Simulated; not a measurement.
# The band structure of WS₂ by LDA, PBEsol and r²SCAN

Tungstenite (WS₂) in the trigonal space group R3m, a = 3.131 Å and c = 17.899 Å. The same cell and path were run with LDA, PBEsol and r²SCAN. Each set has its zero at its own valence-band top.

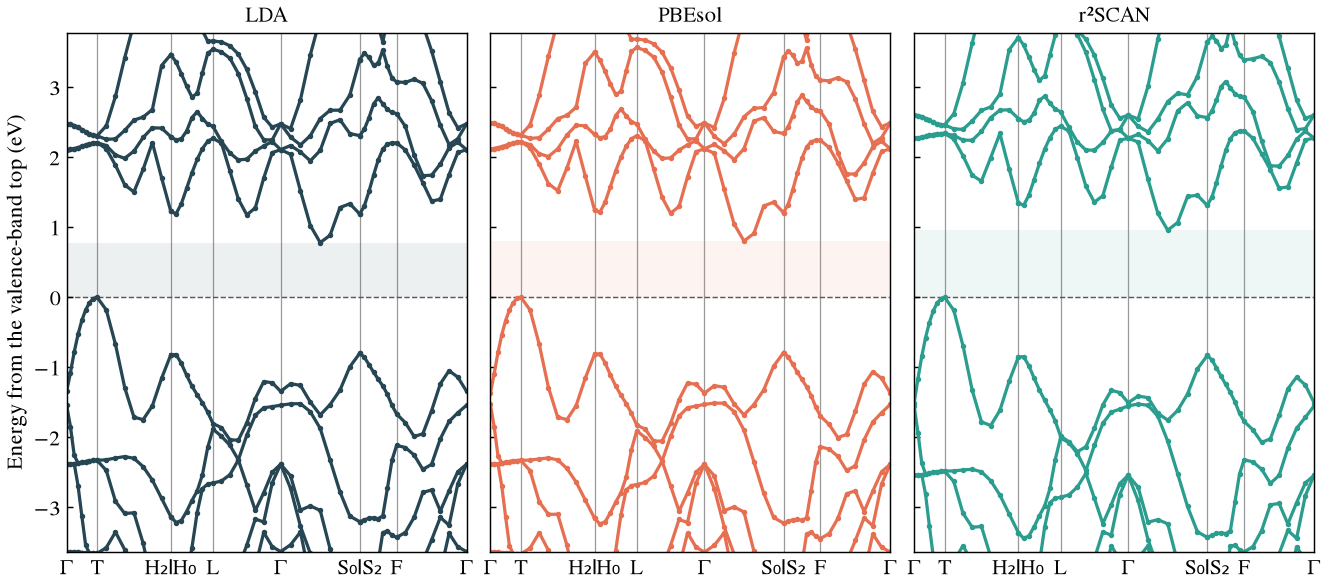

| functional | gap on the path (eV) | smallest vertical gap (eV) | valence top | conduction bottom |
| --- | --- | --- | --- | --- |
| LDA | 0.78 | 1.99 | T | between S₀ and Γ (about 50 % of the way from S₀) |
| PBEsol | 0.80 | 2.00 | T | between S₀ and Γ (about 50 % of the way from S₀) |
| r²SCAN | 0.96 | 2.14 | T | between S₀ and Γ (about 50 % of the way from S₀) |

r²SCAN gives the widest gap on this path, 0.96 eV, and LDA the narrowest, 0.78 eV: 0.18 eV apart. Both band edges stay at the same points. Spin–orbit coupling is left out; with W in the crystal it would split and shift some of these bands, gaps included.

Values given without a source come from calculations.

Measured cost of the runs behind these results (WS2, 3 atoms, k-mesh 12×12×12), all on 2 threads of AMD EPYC 9R45 (Zen 5), shared host:

| run | level | cutoff | dense mesh | wall time |
| --- | --- | --- | --- | --- |
| cell relaxation | PBEsol+D4 | 420 eV | – | 7.4 s |
| SCF, dense-mesh levels and bands, from a saved state | PBEsol+D4 | 420 eV | 18×18×18 | 8.3 s |
| SCF | r2SCAN+D4 | 500 eV | – | 7.1 s |
| SCF, dense-mesh levels and bands, from a saved state | r2SCAN+D4 | 500 eV | 18×18×18 | 16 s |
| SCF | LDA+D4 | 420 eV | – | 2.4 s |
| SCF, dense-mesh levels and bands, from a saved state | LDA+D4 | 420 eV | 18×18×18 | 8 s |
